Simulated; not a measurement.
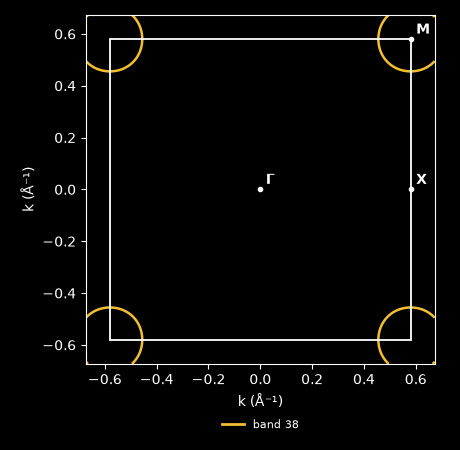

Constant-energy contours of a Cu$_{2}$WS$_{4}$ monolayer (space group of the slab cell P-42m), 0.10 eV below the valence-band maximum (one colour a band).

Method: DFT PBE, scalar-relativistic, plane waves, PAW; levels and slopes on a dense k mesh at the converged density. No spin polarisation. Mesh 40×40×1, interpolated with the band slopes. Unrelaxed database geometry (largest force 0.3 eV/Å). The cell comes from a database of computed structures, not from a measurement.

Masses come from a second pass at points close to the extrema; at the energies drawn a band may no longer be parabolic.

> Describe the band extrema that these surfaces surround.

Band 38 forms the valence edge. Within this energy: one maximum at M, mass 0.57 mₑ in all directions. Further from the edge, not drawn: two equivalent maxima at X, 0.27 eV below the edge, principal masses 1.89 and 7.34 mₑ.

> And the gap?

The gap is indirect, 1.61 eV at this level of theory, which underestimates gaps and can reorder valleys that lie close.

Spin-orbit coupling, left out here, can change the gap, its kind, the place of the band edges and the masses, since the compound holds W.

The run (self-consistency and the dense mesh) took 4.9 min on 2 threads of Arm Neoverse V1, with other jobs on the host, peak memory 2.2 GiB.
